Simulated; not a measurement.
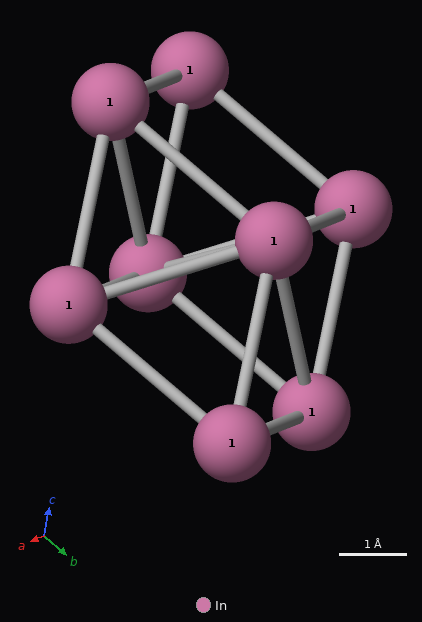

**Figure 1.** The structure (ball-and-stick view of the cell of the calculation, seen slightly off an axis; atoms are numbered from 1 in the order of the input). Near neighbours in the crystal (not all of them lie inside the picture): In has 12 In at 3.25 to 3.44 Å.

## Field-gradient calculation, with input and output: In

In (C2/m, 1 atom in the cell), computed with DFT, PBE, PAW with the program's default frozen-core files, scalar-relativistic, no spin polarisation.

The structure derives from an entry of the Crystallography Open Database. It belongs to a series of runs on one base structure; here: equal xy, yz and zx shear strains of +2 %, PAW files. Figures and captions count atoms from 1; the log counts them from 0 in places.

### The program's output
```
In: output.efg is read without spin–orbit coupling, which moves field gradients at and beside such atoms by some per cent and up to a factor of two; PAW files take it under magnetization.noncollinear and magnetization.spin_orbit
Engine: dft, aarch64-unknown-linux-gnu
Pseudopotentials: kind: paw
Pseudopotential: In, paw, valence charge 13, recommended cutoff 420 eV (normal), In.paw
Functional definition: PBE
  parameter kappa = 0.804
  parameter beta = 0.06672455060314922
  exchange = pbe_x(kappa = kappa, mu = beta*pi^2/3)
  correlation = pbe_c(beta = beta)
Crystal: 1 atoms, lattice volume = 26.160 Å³
Basis set: ecut = 420 eV, 527 PW (Γ), exchange–correlation on 48×48×48 points (8 copies of the dense FFT grid, shifted against one another)
Bands: 11, of which v1, the nominal top of the filled ones, is band 7 counted from 1 (6 counted from 0)
Symmetry: 4 space group operations
Space group: C2/m (ITA 12), of the structure as read, at distance tolerance 3.0e-5 Å
k-points: 554 of 2016
Non-local potential: In, projectors of the file, l = 0: 2, l = 1: 2, l = 2: 2, l = 3: 2
PAW form: soft (Blöchl's): semilocal exchange-correlation on the pseudo side does not see the compensation charge
PAW one-centre angular grid: In, 590 points (default); XC on 64 Gauss nodes
Initial density: superposition of atomic densities (neutral atoms: chi_scale 0, normalization atom), corrected by the library's trained network
Initial wavefunctions: pseudopotential atomic-orbital guess
Functional: x = pbe(κ = 0.804, μ = 0.2195149727645171), c = pbe(β = 0.06672455060314922)
SCF iter   1: F=—  HF=-5597.838769 eV  |F-HF|=—  |Δ(HF+E_count)|=         —  Δρ=9.21e-4  dr2=1.57e-4  ethr=1.77e-3  ⟨swp⟩=5.4  Hψ=36707  notcnv=0
preconditioner: auto → none  [metal: Δε(μ)=0.023 eV  Ē_g=19.722 eV  σ=0.050 eV  W_gap=0.12  n_scr=8 (ndim 8)  ℏωp=26.2 eV  f_vac=0.000  D(μ)=0.39/eV (n_scr^D=0)  sad-step TF]
SCF iter   2: F=—  HF=-5597.838355 eV  |F-HF|=—  |Δ(HF+E_count)|=   4.14e-4  Δρ=5.08e-4  dr2=7.35e-5  ethr=1.21e-6  ⟨swp⟩=2.0  Hψ=13502  notcnv=0
SCF iter   3: F=—  HF=-5597.838389 eV  |F-HF|=—  |Δ(HF+E_count)|=   3.38e-5  Δρ=5.04e-4  dr2=4.41e-5  ethr=5.66e-7  ⟨swp⟩=2.0  Hψ=9515  notcnv=0
SCF iter   4: F=—  HF=-5597.838367 eV  |F-HF|=—  |Δ(HF+E_count)|=   2.17e-5  Δρ=1.53e-4  dr2=3.83e-6  ethr=3.39e-7  ⟨swp⟩=2.5  Hψ=9761  notcnv=0
SCF iter   5: F=—  HF=-5597.838366 eV  |F-HF|=—  |Δ(HF+E_count)|=   1.54e-6  Δρ=1.02e-4  dr2=1.65e-6  ethr=2.95e-8  ⟨swp⟩=2.0  Hψ=9515  notcnv=0
SCF iter   6: F=—  HF=-5597.838365 eV  |F-HF|=—  |Δ(HF+E_count)|=   7.27e-7  Δρ=4.77e-5  dr2=3.51e-7  ethr=1.27e-8  ⟨swp⟩=2.0  Hψ=8951  notcnv=0
SCF iter   7: F=-5597.838365 eV  HF=-5597.838365 eV  |F-HF|=2.25e-8  |Δ(HF+E_count)|=   2.01e-7  Δρ=1.09e-5  dr2=1.80e-8  ethr=7.69e-10  ⟨swp⟩=7.4  Hψ=34871  notcnv=0
SCF 1 converged in 7 iterations: F = -5597.838365 eV  dr2 = 1.80e-8
  greatest PAW one-centre occupation: 0.981 electrons in one spin orbital (limit 2), on the In atom at site 0 (counted from 0), in its partial waves of l = 2
```

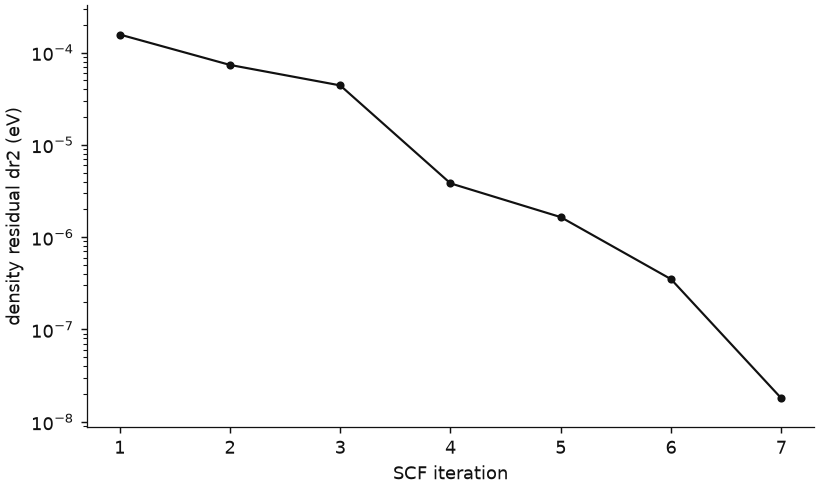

**Figure 2.** Convergence of the self-consistent field: density residual dr2 against the SCF iteration. The residual falls at every step.

```
SCF converged after 7 iterations
Free energy (F): -5597.838365 eV
Harris-Foulkes:  -5597.838365 eV  (|F-HF|=2.25e-8)
Internal energy: -5597.835063 eV  (E = F + TS)
E sigma→0 (E₀):  -5597.836714 eV
Entropy (-TS):   -0.003302 eV (-3.302 meV/atom)
Fermi energy:    10.263557 eV
--- Per-component energies (eV) ---
  E_band       = -23.374294
  E_kinetic    = 241.435332
  E_local      = -1075.139938  (includes V_loc(G=0)·N_el)
  E_nonlocal   = 366.062913
  E_hartree    = 421.621944
  E_xc         = -216.081992
  E_vxc        = -100.090583  (∫ρ·V_xc dr)
  E_paw        = -4152.098134  (= ΣΔE_a)
  E_vpaw       = -298.891084  (= ΣTr[D̂ρ^β])
  E_aug_tail   = 0.000026  (compensation charges beyond the density's cutoff)
  E_ewald      = -1183.635213
  E_smearing   = -0.003302  (= −TS)
  E_closure    = -0.000000  (closes the sum)
  Σ components = -5597.838365   (vs F -5597.838365, Δ=0.00e0)
--- Forces (eV/Å), atoms counted from 1 ---
  atom   1  In     0.00000000     0.00000000     0.00000000
  max |Σ_I F_I| component: 0.00e0 eV/Å
--- Stress (GPa, compression-positive) ---
        2.069663      -0.443383       0.153916
       -0.443383       2.069663       0.153916
        0.153916       0.153916       2.102766
  P = ⅓ Tr σ = 2.0807 GPa (20.807 kbar)
--- PAW observables at the nuclei: V_zz in 10²¹ V/m², potentials from the cell's mean, atoms counted from 1 ---
  atom   1  In V_zz =    +1.733784   η = 0.4656   by run symmetry: allowed
            electrostatic potential = -7940.386906 V   contact ρ = 1133079.914939 e/Å³
--- Band table (eV; the first three rows and the last of 554) ---
  k-point 0: bands = ["-4.4495", "-4.3497", "-4.3347", "-4.2587", "-4.1558", "0.7147", "20.5366", "20.6772", "21.2801", "21.9366", "23.9035"]
  k-point 1: bands = ["-4.4283", "-4.3603", "-4.3218", "-4.2551", "-4.1635", "0.8678", "19.7918", "19.8416", "20.5226", "21.2542", "24.8741"]
  k-point 2: bands = ["-4.3994", "-4.3585", "-4.2850", "-4.2579", "-4.1751", "1.3304", "18.2769", "18.4690", "19.2438", "20.2069", "23.0218"]
  k-point 553: bands = ["-4.6221", "-4.4999", "-4.0589", "-4.0258", "-4.0144", "7.3429", "7.5908", "14.9458", "15.0457", "18.4453", "18.4574"]
```

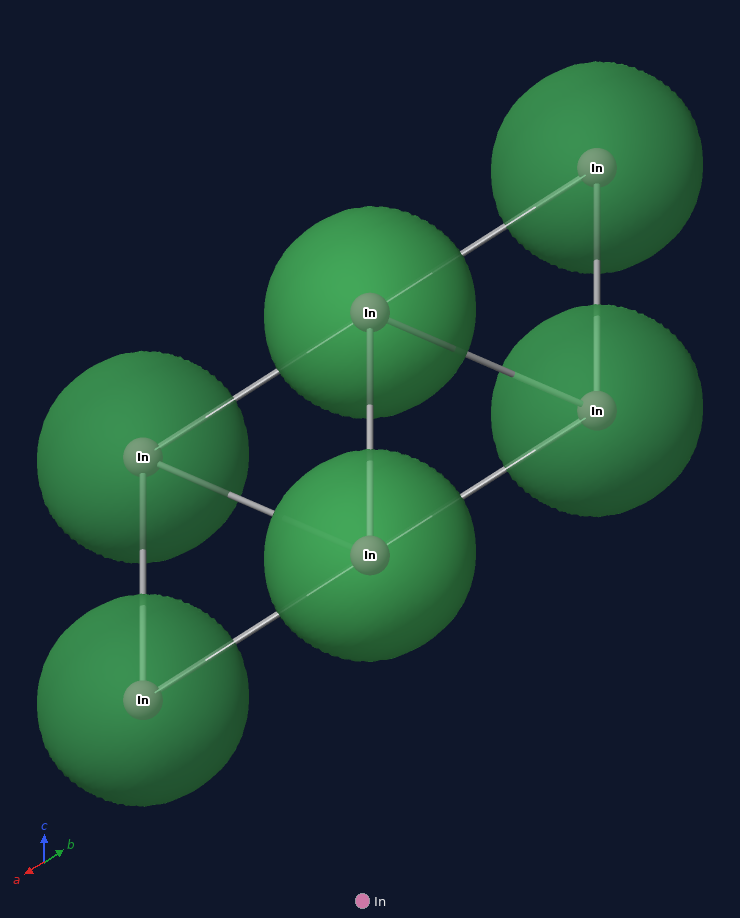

**Figure 3.** Isosurface of the valence charge density (pseudo) at 0.2 e/Å³ (green), seen along [110]. Sticks mark near contacts. The outline is the cell set on symmetry axes. At this value the density breaks into separate islands; it holds about 85 % of the electrons treated as valence (semicore included). It is pinched off along the In–In (3.25 Å), In–In (3.35 Å) and In–In (3.44 Å) contacts. On the grid the lowest density along these lines, outside the cores, is 0.15 e/Å³ (In–In, 3.25 Å), 0.13 e/Å³ (In–In, 3.35 Å) and 0.11 e/Å³ (In–In, 3.44 Å). In a PAW calculation such maps are meaningful between the atoms, not at the nuclei.

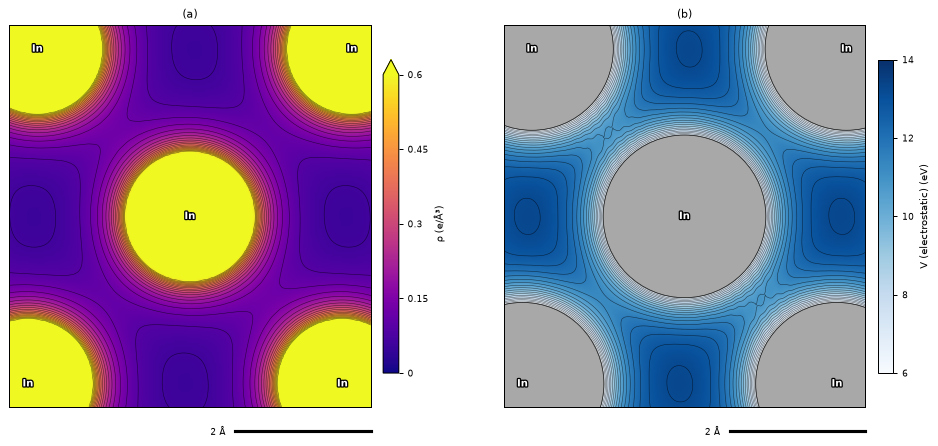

**Figure 4.** (a) valence pseudo-density; (b) electrostatic potential (local pseudopotential plus Hartree) felt by an electron on the (010) plane of the conventional cell. Grey discs, where drawn, cover atomic cores. In–In (3.35 Å): the density is about 0.13 e/Å³ at the midpoint. In–In (3.44 Å): the density is about 0.11 e/Å³ at the midpoint. Away from the nuclei the density in this plane falls to 0.05 e/Å³ at its lowest. Outside the cores the potential energy rises away from the atoms and is highest about 2.3 Å from the nearest atoms; outside the discs it spans about 7 eV, and its zero is arbitrary.

The run was set up as follows.

### Input file
```yaml
crystal:
  lattice:
    - [-1.585149, 1.634628, 2.47395]
    - [1.634628, -1.585149, 2.47395]
    - [1.617672, 1.617672, -2.441427]
  atoms:
    - { symbol: In, position: [0.0, 0.0, 0.0] }
kpoints:
  mp_grid: { grid: [12, 12, 14] }
scf:
  occupations: { method: fermi_dirac, width: 0.05 }
hamiltonian:
  xc: pbe
  pseudopotentials: { kind: paw }
output:
  forces: true
  stress: true
  eigenvalues: true
  efg: { contact_densities: true }
  write_density: true
  write_potential: true
  elf: true
  volumetric_format: npy
```

Launched with:
```bash
dft run input.yaml --threads 1 --pin off --max-ram 3072MiB --backend cpu --events-out ev --progress --plain --runs-dir out
```

### Results in brief

- outcome: converged
- space group (tolerance 0.01 Å): C2/m (12)
- electrons treated: 13
- free energy: −5597.8384 eV
- Fermi energy: 10.264 eV
- pressure: 2.08 GPa
- field gradient V_zz (10²¹ V/m²): In 1.73
- largest force (length of the vector): under 0.001 eV/Å
- hardware: 1 thread of Arm Neoverse V1, 24 GiB of memory available, shared host
- wall time: 16 s
- peak memory: 0.45 GiB

### Notes

Warnings of the run: the field gradients leave out spin–orbit coupling.
